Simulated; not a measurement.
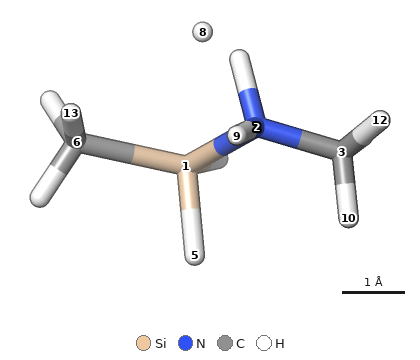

Figure 1. The input geometry (stick view, seen at a tilt; atoms are numbered from 1 in the order of the input). Bond lengths as drawn: C–H 1.08 to 1.09 Å, C–N 1.45 Å, C–Si 1.89 Å, H–N 1.01 to 1.24 Å, H–Si 1.45 to 1.49 Å and N–Si 1.85 Å.

Geometry relaxation of C₂H₁₁NSi

The run: geometry relaxation of C₂H₁₁NSi. Method and program: RKS PBE0-D4/def2-SVP.

The input holds or restrains some coordinates. Figures and captions count atoms from 1; the log counts them from 0 in places.

The input
```yaml
crystal:
  periodic: [false, false, false]
  atoms:
    - {symbol: Si, position_ang: [-0.596800, 0.619500, 0.214500]}
    - {symbol: N, position_ang: [0.526800, -0.649200, -0.517600]}
    - {symbol: C, position_ang: [0.631500, -0.651900, -1.962900]}
    - {symbol: H, position_ang: [-0.423400, 1.945900, -0.340300]}
    - {symbol: H, position_ang: [-1.880800, 0.175800, -0.401000]}
    - {symbol: C, position_ang: [-0.839500, 0.310300, 2.060400]}
    - {symbol: H, position_ang: [1.397300, -0.005100, 0.088600]}
    - {symbol: H, position_ang: [1.515600, 0.993700, 0.726700]}
    - {symbol: H, position_ang: [0.358700, -1.593200, -0.184800]}
    - {symbol: H, position_ang: [-0.317600, -0.914700, -2.434600]}
    - {symbol: H, position_ang: [0.905400, 0.351600, -2.280800]}
    - {symbol: H, position_ang: [1.398700, -1.349700, -2.301500]}
    - {symbol: H, position_ang: [-0.350400, -0.597700, 2.396800]}
    - {symbol: H, position_ang: [-0.431200, 1.130800, 2.635600]}
    - {symbol: H, position_ang: [-1.894200, 0.233900, 2.301000]}
basis:
  gaussian: {orbitals: def2-SVP}
hamiltonian: {xc: pbe0, dispersion: d4}
relax: {f_tol: 0.04, max_steps: 150, escape_saddle: false, constraints: [{distance: [0, 7]}, {distance: [1, 6]}, {distance: [0, 1]}, {distance: [6, 7]}]}
```

Hardware: 8 threads of Intel Xeon, 31 GiB of memory available, shared host.

Run as:
```bash
dft run in.yaml --threads 8 --pin off --events-out ev --progress --plain --max-ram 19148MiB
```

What the program printed
```
Functional definition: PBE0
  name "PBE0"
  cite "Adamo & Barone, J. Chem. Phys. 110, 6158 (1999) doi:10.1063/1.478522"
  cite "Perdew, Burke & Ernzerhof, Phys. Rev. Lett. 77, 3865 (1996) doi:10.1103/PhysRevLett.77.3865"
  parent pbe
  parameter a = 0.25
  parameter kappa = 0.804
  parameter beta = 0.06672455060314922
  exchange = (1 - a)*pbe_x(kappa = kappa, mu = beta*pi^2/3) + a*exact_x
  correlation = pbe_c(beta = beta)
1270 factors; integrals over basis functions are off by at most 4.5e-4 eV
mean field evaluation 1: about -11598.8946 eV, gradient 5.5e1 eV
mean field evaluation 2: about -11596.0845 eV, gradient 6.4e1 eV
mean field evaluation 4: about -11605.8655 eV, gradient 2.9e0 eV
mean field evaluation 8: about -11605.8996 eV, gradient 1.1e-1 eV
mean field evaluation 16: about -11605.8996 eV, gradient 8.0e-6 eV
mean field -11605.89963210 eV, -426.5089447184 hartree, gradient 8.0e-6 eV, S^2 0.000000; 0 other end points of the search recorded, 0 dependent functions left out
the calculation of the forces begins
reference -11605.89966294 eV, -426.5089458518 hartree; 22, 22 occupied and 93, 93 virtual orbitals, 1270 factors
relax step   1: F+E_penalty+E_count = -11606.15251328 eV  Δ(F+E_penalty+E_count) = +0.000e0 eV  max|allowed force component| = 9.375e-1 eV/Å  Δτ_max = 0.0000 Å  (25 SCF iters, accepted)
  distance Si 0 - H 7 held at 2.205586 Å   reaction = +6.4990e-3 eV/Å
  distance N 1 - H 6 held at 1.241013 Å   reaction = -2.3342e-1 eV/Å
  distance Si 0 - N 1 held at 1.846090 Å   reaction = -3.8991e-2 eV/Å
  distance H 6 - H 7 held at 1.191120 Å   reaction = +8.3865e-1 eV/Å
these checks for a lower state are left out or cut short: starts, cluster_reference, orbital_swaps, neighbouring_geometries, increment
1270 factors; integrals over basis functions are off by at most 4.9e-4 eV
mean field -11605.97690235 eV, -426.5117843476 hartree, gradient 4.9e-5 eV, S^2 0.000000; 0 other end points of the search recorded, 0 dependent functions left out
[... from here on the field's lines of each further geometry are left out, up to the last ...]
relax step   2: F+E_penalty+E_count = -11606.22861893 eV  Δ(F+E_penalty+E_count) = -7.611e-2 eV  max|allowed force component| = 2.422e-1 eV/Å  Δτ_max = 0.0977 Å  (23 SCF iters, accepted)
relax step   3: F+E_penalty+E_count = -11606.23970393 eV  Δ(F+E_penalty+E_count) = -1.108e-2 eV  max|allowed force component| = 7.271e-2 eV/Å  Δτ_max = 0.0342 Å  (24 SCF iters, accepted)
relax step   4: F+E_penalty+E_count = -11606.24244117 eV  Δ(F+E_penalty+E_count) = -2.737e-3 eV  max|allowed force component| = 8.788e-2 eV/Å  Δτ_max = 0.0682 Å  (22 SCF iters, accepted)
relax step   5: F+E_penalty+E_count = -11606.24428475 eV  Δ(F+E_penalty+E_count) = -1.844e-3 eV  max|allowed force component| = 5.848e-2 eV/Å  Δτ_max = 0.0273 Å  (25 SCF iters, accepted)
relax step   6: F+E_penalty+E_count = -11606.24515775 eV  Δ(F+E_penalty+E_count) = -8.730e-4 eV  max|allowed force component| = 8.852e-2 eV/Å  Δτ_max = 0.0637 Å  (23 SCF iters, accepted)
relax step   7: F+E_penalty+E_count = -11606.24580026 eV  Δ(F+E_penalty+E_count) = -6.425e-4 eV  max|allowed force component| = 4.234e-2 eV/Å  Δτ_max = 0.0245 Å  (25 SCF iters, accepted)
the calculation of the forces begins
reference -11605.99418793 eV, -426.5124195811 hartree; 22, 22 occupied and 93, 93 virtual orbitals, 1270 factors
relax step   8: F+E_penalty+E_count = -11606.24618759 eV  Δ(F+E_penalty+E_count) = -3.873e-4 eV  max|allowed force component| = 1.162e-2 eV/Å  Δτ_max = 0.0129 Å  (21 SCF iters, accepted)
  distance Si 0 - H 7 held at 2.205586 Å   reaction = -9.3719e-2 eV/Å
  distance N 1 - H 6 held at 1.241013 Å   reaction = -2.9629e-1 eV/Å
  distance Si 0 - N 1 held at 1.846090 Å   reaction = -1.8176e-1 eV/Å
  distance H 6 - H 7 held at 1.191120 Å   reaction = +9.4222e-1 eV/Å
1270 factors; integrals over basis functions are off by at most 5.0e-4 eV
mean field evaluation 64: about -11605.9942 eV, gradient 7.0e-3 eV
```

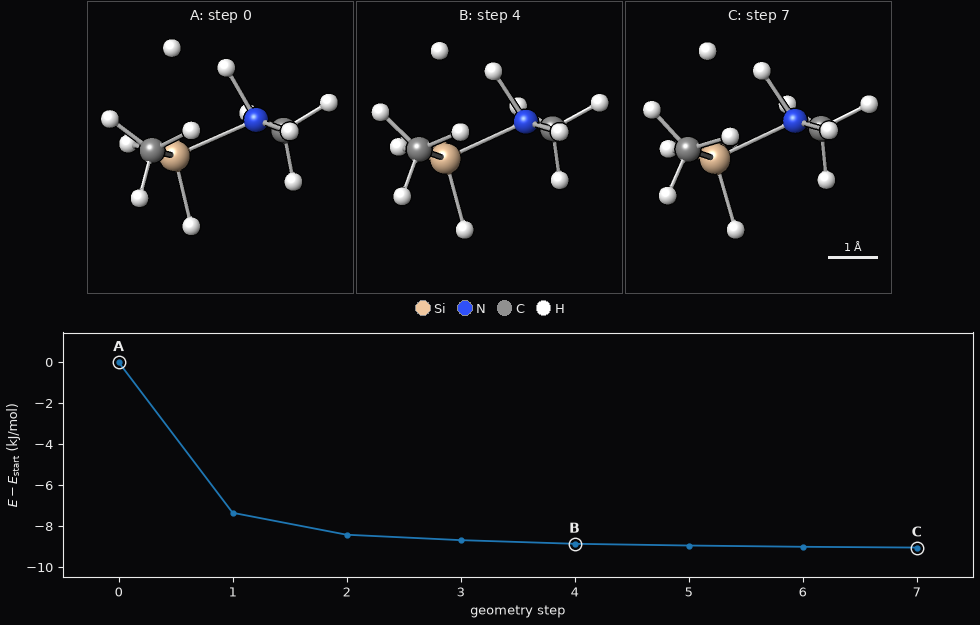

Figure 2. Frames of the restrained relaxation (ball-and-stick view, seen at a tilt) above the curves, on which the letters mark them (the first geometry is step 0 here and step 1 in the log).

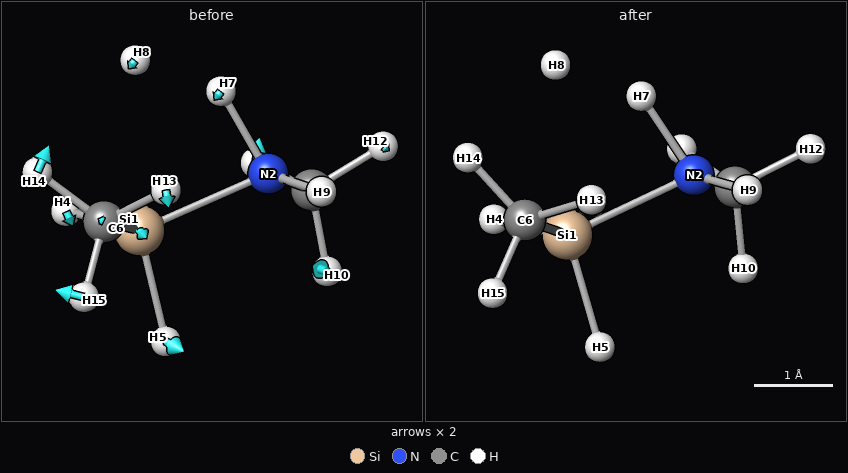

Figure 3. Before (left) and after (right) the restrained relaxation, at one scale (ball-and-stick view, seen at a tilt). The teal arrows give the displacements, magnified 2 times. The largest moves after the best rigid fit, 0.21 Å, are those of H14 and H15. By element the largest moves are H 0.21 Å, Si 0.09 Å, C 0.05 Å, N 0.03 Å. Among the contacts that change: Si1–H4 1.448 → 1.484 Å, Si1–H5 1.491 → 1.517 Å, C6–H13 1.085 → 1.102 Å, Si1–C6 1.887 → 1.872 Å. Among the angles that change: N2–Si1–C6 110.7° → 113.9°, C3–N2–H9 109.7° → 112.7°, Si1–C6–H13 112.5° → 109.6°. Over 7 geometry steps the energy falls by 9.04 kJ/mol. Largest force component: 0.94 eV/Å at the start, 0.012 eV/Å at the end. (Atoms are counted from 1 in the order of the input.)

```
mean field -11605.99415719 eV, -426.5124184513 hartree, gradient 1.3e-5 eV, S^2 0.000000; 1 other end points of the search recorded, 0 dependent functions left out
the calculation of the forces begins
reference -11605.99418793 eV, -426.5124195811 hartree; 22, 22 occupied and 93, 93 virtual orbitals, 1270 factors
Total energy: -11606.24621834 eV, -426.5216815276 hartree
Atom 0 at    -0.648657     0.542425     0.232954 Å, force    -0.199871     0.101072     0.054512 eV/Å
Atom 1 at     0.514030    -0.667473    -0.536691 Å, force    -0.078440    -0.288839    -0.221342 eV/Å
Atom 2 at     0.670692    -0.623944    -1.985463 Å, force    -0.000110    -0.011230     0.006438 eV/Å
Atom 3 at    -0.513628     1.886509    -0.382591 Å, force    -0.002284    -0.002170    -0.000280 eV/Å
Atom 4 at    -1.938259    -0.002919    -0.350554 Å, force    -0.000714    -0.003300    -0.000328 eV/Å
Atom 5 at    -0.828434     0.349600     2.085928 Å, force     0.000212    -0.001420    -0.000080 eV/Å
Atom 6 at     1.324575     0.028049     0.095274 Å, force     0.289637     0.957107     0.654471 eV/Å
Atom 7 at     1.444120     1.026784     0.733244 Å, force    -0.001411    -0.768594    -0.484710 eV/Å
Atom 8 at     0.382971    -1.617180    -0.182693 Å, force    -0.002985     0.010381    -0.011625 eV/Å
Atom 9 at    -0.285880    -0.760147    -2.515912 Å, force     0.000713     0.002726    -0.000764 eV/Å
Atom 10 at     1.085006     0.358071    -2.263367 Å, force    -0.002042     0.000155     0.005233 eV/Å
Atom 11 at     1.376932    -1.395467    -2.324000 Å, force     0.000455     0.002239    -0.002725 eV/Å
Atom 12 at    -0.468164    -0.646300     2.390745 Å, force    -0.002469     0.000658     0.000697 eV/Å
Atom 13 at    -0.228091     1.094555     2.624046 Å, force    -0.000458     0.000952    -0.000495 eV/Å
Atom 14 at    -1.887112     0.427438     2.379180 Å, force    -0.000233     0.000263     0.000998 eV/Å
Dipole moment:    -0.158313    -0.590090    -0.313704 e Å
```

Trajectory as extended XYZ (Å, eV, eV/Å), 8 frames, from step=1 to step=8
```
15
Properties=species:S:1:pos:R:3:forces:R:3 step=1 energy=-11606.15251
Si   -0.5968    0.6195    0.2145    0.0637  -0.7626   0.9545
N     0.5268   -0.6492   -0.5176   -0.0408  -0.2544  -0.3498
C     0.6315   -0.6519   -1.9629   -0.0338   0.0032   0.0341
H    -0.4234    1.9459   -0.3403    0.1912   0.6766  -0.2261
H    -1.8808    0.1758   -0.4010   -0.3343  -0.2007  -0.2526
C    -0.8395    0.3103    2.0604    0.0175   0.3982  -0.6186
H     1.3973   -0.0051    0.0886   -0.0325   0.9618   0.6276
H     1.5156    0.9937    0.7267    0.0448  -0.6302  -0.3641
H     0.3587   -1.5932   -0.1848   -0.1012  -0.2223   0.3581
H    -0.3176   -0.9147   -2.4346   -0.2755  -0.0566  -0.2110
H     0.9054    0.3516   -2.2808    0.1905   0.3783  -0.2662
H     1.3987   -1.3497   -2.3015    0.2371  -0.1657  -0.1020
H    -0.3504   -0.5977    2.3968    0.3166  -0.4562   0.0511
H    -0.4312    1.1308    2.6356    0.3628   0.4370   0.3279
H    -1.8942    0.2339    2.3010   -0.6062  -0.1065   0.0371
15
Properties=species:S:1:pos:R:3:forces:R:3 step=2 energy=-11606.22862
Si   -0.6229    0.5883    0.2284   -0.1788  -0.0956   0.3098
N     0.4942   -0.6657   -0.5383   -0.1149  -0.2386  -0.4203
C     0.6482   -0.6502   -1.9898   -0.0534   0.0179   0.0958
H    -0.4100    1.9385   -0.3241    0.0085   0.1616  -0.1021
H    -1.9075    0.1205   -0.4142   -0.1349  -0.0004   0.0186
C    -0.8242    0.3377    2.0812   -0.0833   0.1298  -0.2296
H     1.3042    0.0184    0.1067    0.5722   0.8633   0.7523
H     1.4750    0.9846    0.7820   -0.1220  -0.8016  -0.5689
H     0.3296   -1.6131   -0.1936    0.0229   0.0397   0.1281
H    -0.2891   -0.9006   -2.5092   -0.0503   0.0066  -0.0323
H     0.9550    0.3560   -2.3043    0.0539   0.0829  -0.0188
H     1.4270   -1.3554   -2.3075    0.0529  -0.0490  -0.0056
H    -0.3198   -0.5837    2.3959    0.0657  -0.1251   0.0369
H    -0.3727    1.1639    2.6425    0.0928   0.0601  -0.0012
H    -1.8869    0.2609    2.3445   -0.1312  -0.0515   0.0373
15
Properties=species:S:1:pos:R:3:forces:R:3 step=3 energy=-11606.23970
Si   -0.6314    0.5756    0.2315   -0.1919   0.1347   0.1200
N     0.4994   -0.6644   -0.5377   -0.1513  -0.3410  -0.3793
C     0.6540   -0.6435   -1.9899   -0.0148   0.0105   0.0214
H    -0.4246    1.9318   -0.3339   -0.0213  -0.0007  -0.0318
H    -1.9325    0.1092   -0.3939    0.0126  -0.0186   0.0141
C    -0.8313    0.3406    2.0818   -0.0135   0.0512  -0.0419
H     1.3243    0.0020    0.1069    0.3539   0.9639   0.6778
H     1.4694    0.9847    0.7643   -0.0333  -0.7816  -0.4697
H     0.3357   -1.6113   -0.1885    0.0228   0.0326   0.0437
H    -0.2893   -0.8702   -2.5146    0.0262   0.0197   0.0182
H     0.9871    0.3596   -2.2996    0.0094  -0.0146   0.0348
H     1.4204   -1.3652   -2.3092   -0.0180   0.0024   0.0085
H    -0.3266   -0.5862    2.3957   -0.0110  -0.0032   0.0213
H    -0.3585    1.1683    2.6306    0.0014  -0.0430  -0.0315
H    -1.8960    0.2691    2.3567    0.0290  -0.0124  -0.0056
15
Properties=species:S:1:pos:R:3:forces:R:3 step=4 energy=-11606.24244
Si   -0.6474    0.5654    0.2274   -0.1782   0.0268   0.1463
N     0.4965   -0.6626   -0.5417   -0.1201  -0.3445  -0.3233
C     0.6635   -0.6357   -1.9903    0.0062   0.0134   0.0328
H    -0.4662    1.9158   -0.3576    0.0044   0.0228  -0.0234
H    -1.9457    0.0673   -0.3782    0.0058   0.0000   0.0003
C    -0.8252    0.3446    2.0798   -0.0161   0.0748  -0.0298
H     1.3160    0.0089    0.1046    0.3035   0.9259   0.7321
H     1.4464    0.9785    0.7839    0.0051  -0.7272  -0.5498
H     0.3420   -1.6107   -0.1913    0.0151   0.0380   0.0298
H    -0.2785   -0.8323   -2.5264   -0.0161   0.0090  -0.0049
H     1.0264    0.3613   -2.2819    0.0162   0.0155  -0.0154
H     1.4138   -1.3738   -2.3082   -0.0013  -0.0051  -0.0044
H    -0.3601   -0.6019    2.3944    0.0019  -0.0358  -0.0070
H    -0.2969    1.1502    2.6078   -0.0160  -0.0077   0.0140
H    -1.8848    0.3250    2.3778   -0.0104  -0.0056   0.0027
15
Properties=species:S:1:pos:R:3:forces:R:3 step=5 energy=-11606.24429
Si   -0.6476    0.5583    0.2322   -0.2099   0.0647   0.0476
N     0.4984   -0.6639   -0.5432   -0.0942  -0.3574  -0.2214
C     0.6665   -0.6318   -1.9907    0.0154   0.0219   0.0212
H    -0.4786    1.9061   -0.3653   -0.0037   0.0087  -0.0012
H    -1.9440    0.0472   -0.3675    0.0033   0.0028   0.0014
C    -0.8292    0.3459    2.0838    0.0354   0.0538   0.0142
H     1.3168    0.0093    0.1026    0.3001   0.9447   0.6645
H     1.4489    0.9922    0.7624   -0.0144  -0.7495  -0.4963
H     0.3495   -1.6119   -0.1906    0.0069   0.0245   0.0032
H    -0.2790   -0.8052   -2.5293   -0.0089   0.0085   0.0013
H     1.0512    0.3601   -2.2742    0.0061   0.0007  -0.0168
H     1.4021   -1.3834   -2.3123   -0.0084   0.0039  -0.0055
H    -0.3820   -0.6098    2.3999   -0.0109  -0.0121  -0.0137
H    -0.2835    1.1420    2.6094   -0.0337  -0.0189   0.0157
H    -1.8894    0.3449    2.3831    0.0169   0.0039  -0.0143
15
Properties=species:S:1:pos:R:3:forces:R:3 step=6 energy=-11606.24516
Si   -0.6484    0.5421    0.2322   -0.1670   0.1498   0.0859
N     0.5111   -0.6716   -0.5362   -0.0656  -0.1944  -0.2856
C     0.6693   -0.6248   -1.9853   -0.0125  -0.0392  -0.0292
H    -0.5049    1.8889   -0.3766    0.0040  -0.0123  -0.0085
H    -1.9376    0.0088   -0.3573   -0.0299  -0.0238  -0.0041
C    -0.8270    0.3513    2.0862   -0.0021  -0.0124  -0.0314
H     1.3205    0.0201    0.1012    0.3160   0.9712   0.6556
H     1.4441    1.0150    0.7445   -0.0041  -0.7730  -0.4955
H     0.3804   -1.6189   -0.1806   -0.0174  -0.0653  -0.0077
H    -0.2847   -0.7631   -2.5194   -0.0266  -0.0039   0.0192
H     1.0775    0.3582   -2.2670    0.0158   0.0141   0.0421
H     1.3764   -1.3927   -2.3305    0.0109  -0.0006   0.0331
H    -0.4399   -0.6350    2.3913   -0.0149   0.0331   0.0219
H    -0.2490    1.1161    2.6217    0.0105  -0.0251  -0.0103
H    -1.8876    0.4056    2.3759   -0.0172  -0.0184   0.0146
15
Properties=species:S:1:pos:R:3:forces:R:3 step=7 energy=-11606.24580
Si   -0.6472    0.5463    0.2338   -0.2296   0.0908   0.0255
N     0.5131   -0.6642   -0.5386   -0.0824  -0.3145  -0.1928
C     0.6694   -0.6280   -1.9866    0.0135   0.0423   0.0097
H    -0.5105    1.8906   -0.3815    0.0000  -0.0027   0.0092
H    -1.9383    0.0052   -0.3518    0.0062  -0.0024  -0.0006
C    -0.8300    0.3471    2.0856    0.0062   0.0028   0.0132
H     1.3240    0.0321    0.0921    0.2983   0.9369   0.6672
H     1.4461    1.0271    0.7355   -0.0141  -0.7657  -0.4908
H     0.3825   -1.6130   -0.1828   -0.0030   0.0027   0.0133
H    -0.2876   -0.7624   -2.5165    0.0074  -0.0035  -0.0076
H     1.0861    0.3535   -2.2625   -0.0035  -0.0001  -0.0339
H     1.3765   -1.4004   -2.3214   -0.0111   0.0012  -0.0073
H    -0.4604   -0.6449    2.3913    0.0027  -0.0057  -0.0074
H    -0.2346    1.0964    2.6228   -0.0033   0.0084   0.0152
H    -1.8891    0.4148    2.3809    0.0125   0.0094  -0.0129
15
Properties=species:S:1:pos:R:3:forces:R:3 step=8 energy=-11606.24619
Si   -0.6487    0.5424    0.2330   -0.1999   0.1011   0.0545
N     0.5140   -0.6675   -0.5367   -0.0784  -0.2888  -0.2213
C     0.6707   -0.6239   -1.9855   -0.0001  -0.0112   0.0064
H    -0.5136    1.8865   -0.3826   -0.0023  -0.0022  -0.0003
H    -1.9383   -0.0029   -0.3506   -0.0007  -0.0033  -0.0003
C    -0.8284    0.3496    2.0859    0.0002  -0.0014  -0.0001
H     1.3246    0.0280    0.0953    0.2896   0.9571   0.6545
H     1.4441    1.0268    0.7332   -0.0014  -0.7686  -0.4847
H     0.3830   -1.6172   -0.1827   -0.0030   0.0104  -0.0116
H    -0.2859   -0.7601   -2.5159    0.0007   0.0027  -0.0008
H     1.0850    0.3581   -2.2634   -0.0020   0.0002   0.0052
H     1.3769   -1.3955   -2.3240    0.0005   0.0022  -0.0027
H    -0.4682   -0.6463    2.3907   -0.0025   0.0007   0.0007
H    -0.2281    1.0946    2.6240   -0.0005   0.0010  -0.0005
H    -1.8871    0.4274    2.3792   -0.0002   0.0003   0.0010
```

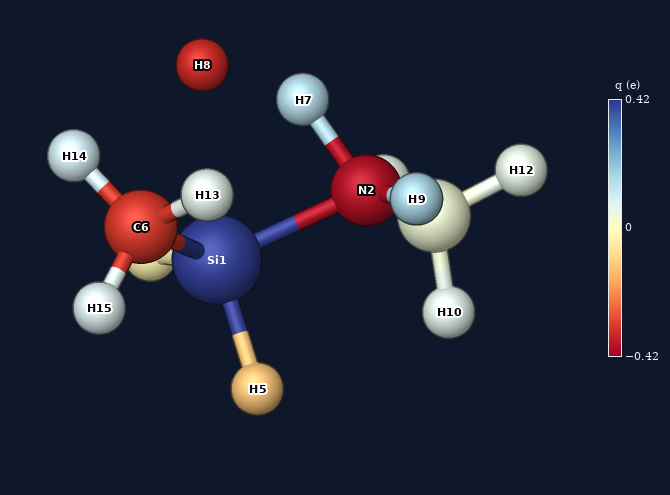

Figure 4. Mulliken charges, as the colour of each atom (ball-and-stick view, seen at a tilt; atoms are numbered from 1 in the order of the input; Mulliken charges depend strongly on the basis). By element: Si +0.40, N −0.39, C −0.32 to +0.04 and H −0.34 to +0.16 e.

Results in brief

```json
{"quantity": "outcome", "value": "converged under the restraints of the input"}
{"quantity": "total energy", "value": "−11606.2462 eV"}
{"quantity": "mean-field energy", "value": "−11605.9942 eV"}
{"quantity": "dispersion energy", "value": "−0.2520 eV"}
{"quantity": "SCF solution under orbital rotations", "value": "stable"}
{"quantity": "largest force (length of the vector) at the end, held atoms and coordinates included", "value": "1.195 eV/Å"}
{"quantity": "dipole moment", "value": "3.30 D"}
{"quantity": "wall time", "value": "4.8 s (CPU time 29 s)"}
{"quantity": "peak memory", "value": "0.28 GiB"}
```
